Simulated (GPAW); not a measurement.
**Optical response of MgB2**

Aim: the dielectric function of MgB2, and the optical constants that follow from it.

Program: GPAW 26.7.0. Level of theory: DFT, PBE, plane-wave PAW (GPAW data sets), scalar-relativistic, RPA, optical limit. Results are calculated unless marked as measured.

## 1. Starting point

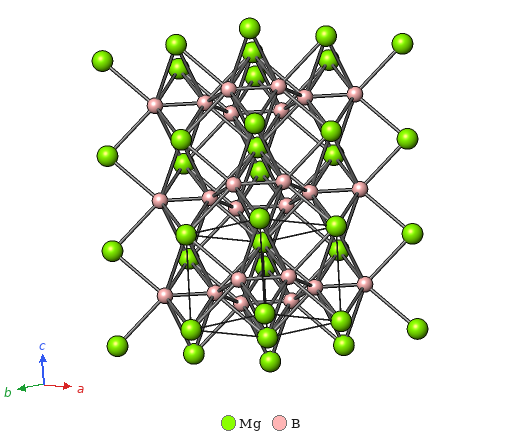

Start, viewed from a free direction; magnesium green, boron pink. 2×2×3 cells are drawn. Some periodic images of atoms are drawn too.

Structure file:

```xyz
3
Lattice="3.0850 0.0000 0.0000 -1.5425 2.6717 0.0000 0.0000 0.0000 3.5230" Properties=species:S:1:pos:R:3 pbc="T T T"
Mg    0.0000    0.0000    0.0000
B     1.5425    0.8906    1.7615
B     0.0000    1.7811    1.7615
```

## 2. Bands for the response

The response needs many more empty bands than the density does.

This step: DFT, PBE, plane-wave PAW (GPAW data sets), scalar-relativistic, bands at fixed density (GPAW 26.7.0).

nscf.py

```python
from ase.dft.bandgap import bandgap
from gpaw import GPAW, FermiDirac

calc = GPAW('gs.gpw').fixed_density(kpts={'size': (18, 18, 12), 'gamma': True}, nbands=38, convergence={'bands': 32},
                                    occupations=FermiDirac(0.05), txt='nscf.txt')
print('gap (eV)', bandgap(calc, output=None)[0])
print('direct gap (eV)', bandgap(calc, direct=True, output=None)[0])
print('top band over the Fermi level (eV)', min(calc.get_eigenvalues(kpt=k)[31] for k in range(len(calc.get_ibz_k_points()))) - calc.get_fermi_level())
calc.write('full.gpw', mode='all')
```

Started as:

```bash
OMP_NUM_THREADS=1 python nscf.py
```

Numbers of over 12 decimals in the logs are rounded to 6 here.

Log:

```text
Diagonalizing LCAO Hamiltonian
Converting LCAO to pw mode
convergence criteria:
- Maximum integral of absolute [eigenst]ate change: 4e-08 eV^2 / valence electron
maximum number of iterations: 150

SCF iterations
|iter     |      energy | eigst |  dens |
|iter:   1||             | +3.34 |       |
|iter:   2||             | +1.84 |       |
|iter:   3||             | +0.55 |       |
|iter:   4||             | -0.38 |       |
|iter:   5||             | -1.27 |       |
|iter:   6||             | -2.09 |       |
|iter:   7||             | -2.93 |       |
|iter:   8||             | -3.45 |       |
|iter:   9||             | -4.11 |       |
|iter:  10||             | -4.78 |       |
|iter:  11||             | -5.43 |       |
|iter:  12||             | -6.00 |       |
|iter:  13||             | -6.52 |       |
|iter:  14||             | -7.06 |       |
|iter:  15||             | -7.55c|       |
SCF steps: 15
  __  _  _
 | _ |_)|_||  |
 |__||  | ||/\| - 26.7.0

Versions:
  Python: 3.12.14
  ASE:    3.29.0
  Numpy:  2.5.5
  Scipy:  1.18.1
  Libxc:  7.0.0

Input parameters:
  mode=PW(ecut=500.0),
  convergence={'bands': 32},
  gpts=array([16, 16, 20]),
  kpts=MonkhorstPack(size=(18, 18, 12), gamma=True),
  maxiter=150,
  nbands=38,
  occupations=Occupations(name='fermi-dirac', width=0.05, fixmagmom=False),
  parallel={},
  xc=XC(name='PBE')

--- standard output ---
gap (eV) 0.0
direct gap (eV) 0.0
top band over the Fermi level (eV) 38.412339
```

Wall time 2.4 min (1 thread of Intel Xeon at 2.70GHz, shared host); peak memory 0.3 GiB.

## 3. Dielectric function, RPA

Transitions between filled and empty bands, summed over the zone, give the optical response, so mesh, band count and broadening shape it.

The induced potential is part of this response.

This step: DFT, PBE, plane-wave PAW (GPAW data sets), scalar-relativistic, RPA, optical limit (GPAW 26.7.0).

df.py

```python
from gpaw.response.df import DielectricFunction

df = DielectricFunction('full.gpw', frequencies={'type': 'nonlinear', 'domega0': 0.03, 'omega2': 8},
                        ecut=50,
                        eta=0.15,
                        nbands=32,
                        rate=0.05,
                        txt='df.txt')
for direction in ['x', 'z']:
    df.get_dielectric_function(xc='RPA', direction=direction, filename=f'df_{direction}.csv')
```

Started as:

```bash
OMP_NUM_THREADS=1 python df.py
```

Log:

```text
Using integrator: PointIntegrator
NonLinearFrequencyDescriptor(from 0.000 to 122.319 eV, 557 points)
Nonperiodic BCs:  [False False False]
Using integrator: PointIntegrator
NonLinearFrequencyDescriptor(from 0.000 to 122.319 eV, 557 points)
Nonperiodic BCs:  [False False False]
Using integrator: PointIntegrator

Calculating chi0 body with:
    Ground state adapter containing:
    Number of spins: 1
    Number of kpoints: 3888
    Number of irreducible kpoints: 259
    Number of completely occupied states: 6
    Number of partially occupied states: 9

    Linear response parametrization:
    q_c: [0.0, 0.0, 0.0]
    Number of frequency points: 557
    Planewave cutoff: 50.0
    Number of bands: 32
    Number of planewaves: 23
    Broadening (eta): 0.15

Integrating chi0 body.

Symmetries of q_c:
    Direct symmetries (Uq -> q): 24
    Indirect symmetries (TUq -> q): 0
In total 24 allowed symmetries.

259 groups of equivalent kpoints. 93.338477% reduction.

Integral kind: spectral function

Calculating chi0 optical extensions with:
    Ground state adapter containing:
    Number of spins: 1
    Number of kpoints: 3888
    Number of irreducible kpoints: 259
    Number of completely occupied states: 6
    Number of partially occupied states: 9

    Linear response parametrization:
    Number of frequency points: 557
    Planewave cutoff: 50.0
    Number of bands: 32
    Number of planewaves: 23
    Broadening (eta): 0.15
Integrating chi0 head and wings.

Symmetries of q_c:
    Direct symmetries (Uq -> q): 24
    Indirect symmetries (TUq -> q): 0
In total 24 allowed symmetries.

259 groups of equivalent kpoints. 93.338477% reduction.

Integral kind: spectral function wings

Calculating drude chi0 with:
    Number of frequency points:557
    Plasma frequency decay rate: 0.05 eV

    Ground state adapter containing:
    Number of spins: 1
    Number of kpoints: 3888
    Number of irreducible kpoints: 259
    Number of completely occupied states: 6
    Number of partially occupied states: 9

Symmetries of q_c:
    Direct symmetries (Uq -> q): 24
    Indirect symmetries (TUq -> q): 0
In total 24 allowed symmetries.

259 groups of equivalent kpoints. 93.338477% reduction.

Integral kind: intraband
Plasma frequency:
[[7.15-0.j 0.  -0.j 0.  +0.j]
 [0.  -0.j 7.15-0.j 0.  +0.j]
 [0.  +0.j 0.  +0.j 6.88-0.j]]
```

Run time: 27 s. Hardware: 1 thread; peak memory 0.23 GiB.

Some rows of df_x.csv (energy; Re and Im without local fields; Re and Im with them):

```text
0.000000, 20496.975734, -0.000000, 20496.121494, -0.000000
0.460735, -225.391961, 65.106228, -225.410194, 64.706525
0.943989, -47.390325, 9.703594, -47.573976, 9.646352
1.451455, -16.009354, 6.815320, -16.254148, 6.735490
1.984998, -2.167823, 5.502913, -2.527458, 5.337808
2.546682, -4.860678, 7.572736, -4.962745, 7.361945
3.138794, -2.800774, 4.035730, -2.894013, 3.896450
3.763875, -0.148561, 2.950229, -0.247952, 2.803157
4.424758, 2.994898, 2.274158, 2.777569, 2.086180
5.124608, 5.175012, 3.977801, 4.961855, 3.521601
5.866977, 5.183011, 4.112597, 5.113111, 3.860648
6.655862, 7.331832, 11.103524, 7.476397, 10.440637
7.495775, -2.397575, 12.708264, -1.839507, 12.494078
8.391833, -2.830160, 6.067173, -2.540694, 6.043136
9.349861, -3.236494, 3.228642, -3.117134, 3.270381
10.376517, -2.350471, 2.761073, -2.268377, 2.853522
11.479449, -2.174529, 1.661045, -2.130171, 1.689395
12.667487, -1.215330, 1.293441, -1.172631, 1.318181
13.950874, -1.051645, 0.814173, -1.015607, 0.838785
```

The Im ε has structure finer than the step of the table below, so its rows give means over 1 eV, whole bins alone (the curve runs from 0.305 to 14.0 eV). Peaks (eV: height): E ∥ x 2.2: 10.4, 7.4: 12.7; E ∥ z 4.6: 18.8, 5.7: 19.1, 8.1: 4.99.

Sum at mesh points, not converged in k. Table of Im ε by photon energy; means over each step:

```tsv
photon energy (eV)	E ∥ x	E ∥ z
1	14.5	8.41
2	6.92	0.805
3	4.80	0.587
4	2.16	3.64
5	3.14	9.20
6	4.80	10.7
7	11.8	2.78
8	8.01	3.74
9	4.80	2.16
10	2.88	1.85
11	2.38	2.64
12	1.41	1.93
13	1.30	1.63
```

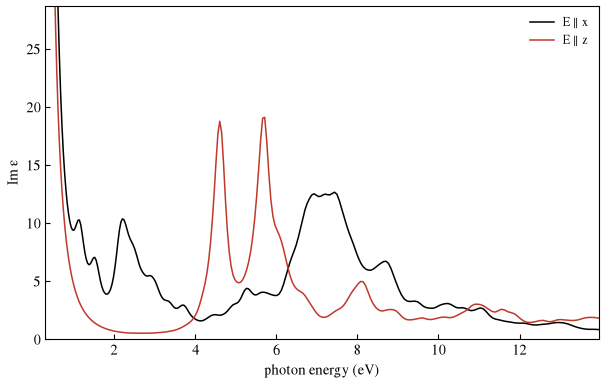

Im ε, plotted against photon energy. Below 1 eV the curve runs off the scale.

Values under 1 per cm are given as 1; sum at mesh points, not converged in k. Table of absorption coefficient by photon energy:

```tsv
photon energy (eV)	E ∥ x (1/cm)	E ∥ z (1/cm)
1	6.5e5	6.5e5
2	4.1e5	4.8e5
3	6.6e5	57302
4	3.3e5	1.4e5
5	3.5e5	7.0e5
6	4.5e5	1.7e6
7	1.6e6	1.2e6
8	2.0e6	1.2e6
9	2.1e6	1.3e6
10	1.7e6	9.4e5
11	1.9e6	1.4e6
12	1.7e6	1.5e6
13	1.7e6	1.3e6
```

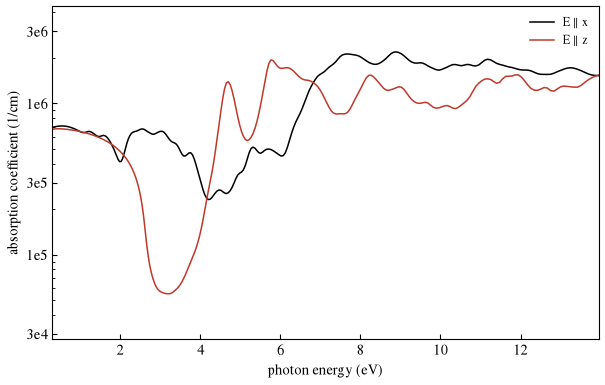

Absorption coefficient against photon energy.

The Im ε, E ∥ x has structure finer than the step of the table below, so its rows give means over 1 eV, whole bins alone (the curve runs from 0.305 to 14.0 eV). Peaks (eV: height): without local fields 2.2: 10.7, 7.4: 12.9; with local fields 2.2: 10.4, 7.4: 12.7.

Sum at mesh points, not converged in k. Im ε, E ∥ x against photon energy; means over each step:

```tsv
photon energy (eV)	without local fields	with local fields
1	14.6	14.5
2	7.10	6.92
3	4.97	4.80
4	2.30	2.16
5	3.47	3.14
6	5.17	4.80
7	12.2	11.8
8	8.03	8.01
9	4.71	4.80
10	2.81	2.88
11	2.33	2.38
12	1.37	1.41
13	1.27	1.30
```

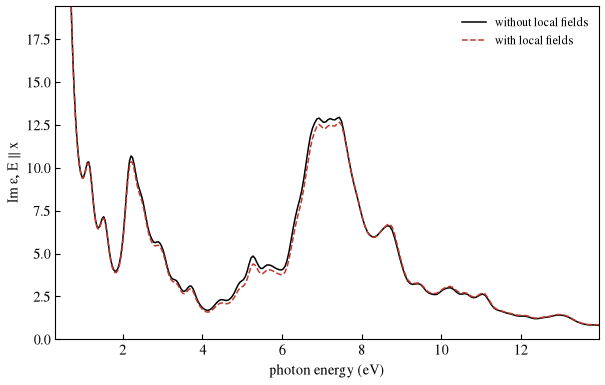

Im ε, E ∥ x against photon energy. Below 1 eV the curve runs off the scale.

The reflectivity at normal incidence has structure finer than the step of the table below, so its rows give means over 0.5 eV, whole bins alone (the curve runs from 0.305 to 14.0 eV). Peaks (eV: height): E ∥ x 2.59: 56.0, 9.09: 59.7, 11.33: 56.3, 13.51: 53.3; E ∥ z 4.70: 51.7, 6.33: 59.8, 8.33: 44.6, 12.02: 35.4.

Sum at mesh points, not converged in k. Reflectivity at normal incidence against photon energy; means over each step:

```tsv
photon energy (eV)	E ∥ x (%)	E ∥ z (%)
1.0	92.8	96.6
1.5	83.9	95.3
2.0	54.7	90.7
2.5	54.4	50.2
3.0	48.9	4.59
3.5	32.4	14.4
4.0	14.4	25.3
4.5	12.0	43.0
5.0	18.6	31.9
5.5	21.1	39.9
6.0	23.4	56.8
6.5	33.6	56.9
7.0	41.8	50.3
7.5	48.8	23.7
8.0	51.8	31.1
8.5	46.9	40.5
9.0	57.2	36.3
9.5	53.2	25.7
10.0	45.6	18.6
10.5	46.8	16.1
11.0	48.3	24.4
11.5	54.9	27.7
12.0	51.5	32.8
12.5	46.5	24.3
13.0	44.2	21.7
13.5	52.2	21.4
```

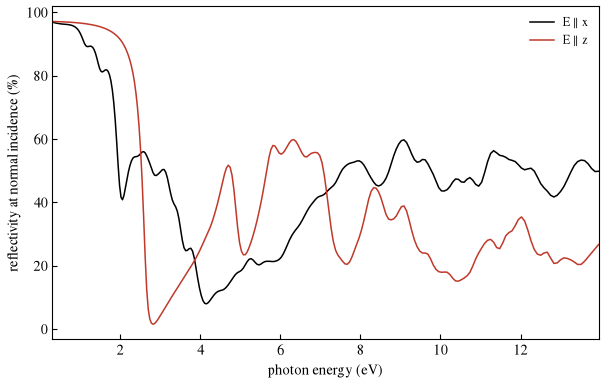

Reflectivity at normal incidence against photon energy.

The loss function −Im 1/ε at q → 0 has structure finer than the step of the table below, so its rows give means over 1 eV, whole bins alone (the curve runs from 0.305 to 14.0 eV). Peaks (eV: height): E ∥ x 2.0: 0.153, 3.9: 0.505, 12.8: 0.432; E ∥ z 2.6: 1.87, 7.3: 0.446, 9.8: 0.585, 12.8: 0.646.

Sum at mesh points, not converged in k. Loss function −Im 1/ε at q → 0 against energy loss; means over each step:

```tsv
energy loss (eV)	E ∥ x	E ∥ z
1	0.00769	0.00306
2	0.0803	0.0625
3	0.168	0.405
4	0.330	0.0299
5	0.114	0.0998
6	0.0811	0.0768
7	0.0730	0.256
8	0.108	0.253
9	0.129	0.390
10	0.212	0.531
11	0.223	0.370
12	0.301	0.476
13	0.391	0.603
```

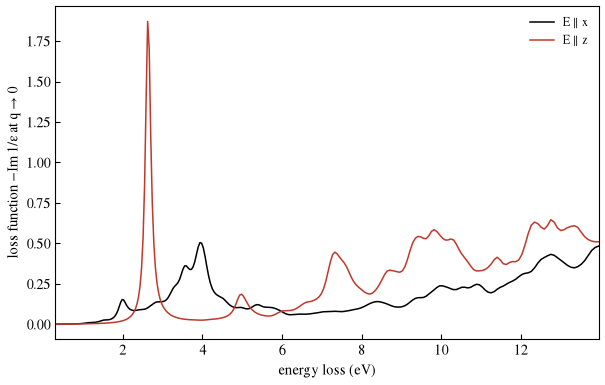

Loss function −Im 1/ε at q → 0 against energy loss.

From ε follow the optical constants at some laser and lamp lines:

```tsv
wavelength (nm)	n x	k x	R (%) x	1/α x	n z	k z	R (%) z	1/α z
1550	0.79	8.513	95.8	14 nm	0.56	8.240	96.8	15 nm
1064	0.91	5.502	89.2	15 nm	0.28	5.390	96.3	16 nm
633	1.15	2.131	49.9	24 nm	0.15	2.489	92.0	20 nm
532	1.70	2.742	54.1	15 nm	0.18	1.504	79.9	28 nm
308	1.18	0.723	10.5	34 nm	3.01	0.366	25.8	67 nm
248	2.24	0.687	18.3	29 nm	1.83	1.380	26.2	14 nm
193	3.07	1.215	31.9	13 nm	1.00	2.371	58.5	6.5 nm
```

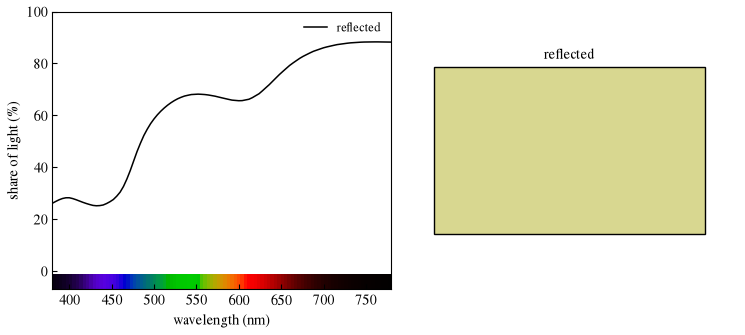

Light reflected across the visible range, with the colour that it makes of daylight (sRGB).

In reflection the computed colour is yellow-green: x = 0.363, y = 0.411, luminous reflectivity 65 %.

## 4. Outcome

What this shows: At this level (PBE, RPA) MgB2 is a metal. The mesh is too coarse to trust the carriers' weight, the reflectivity or the colour to better than tens of per cent. In reflection the computed colour is yellow-green: x = 0.363, y = 0.411, luminous reflectivity 65 %. The carriers' damping of 0.05 eV is typed, not computed; it shapes the response at the lowest energies. GPAW's carrier term has the form −ωp²/(ω + i·rate)², which damps like twice the rate and fails at low energy, so the curves leave the lowest energies out. The sum runs over mesh points 0.15 Å⁻¹ apart with no interpolation, so peaks are partly noise of the mesh, and the Drude plasma energy, a sum over the Fermi surface, isn't converged.

[Machine, clock and banner lines and Python warnings are left out of the logs.]

[Logs are printed without paths, hosts, clocks, repeated set-up lines and the standing remarks that a program may print on its own settings, such as how far it seeks lower states.]

[Hosts, paths, dates, database ids (printed as entryN), source tags and the programs' standing remarks are cut or masked in the printed files.]
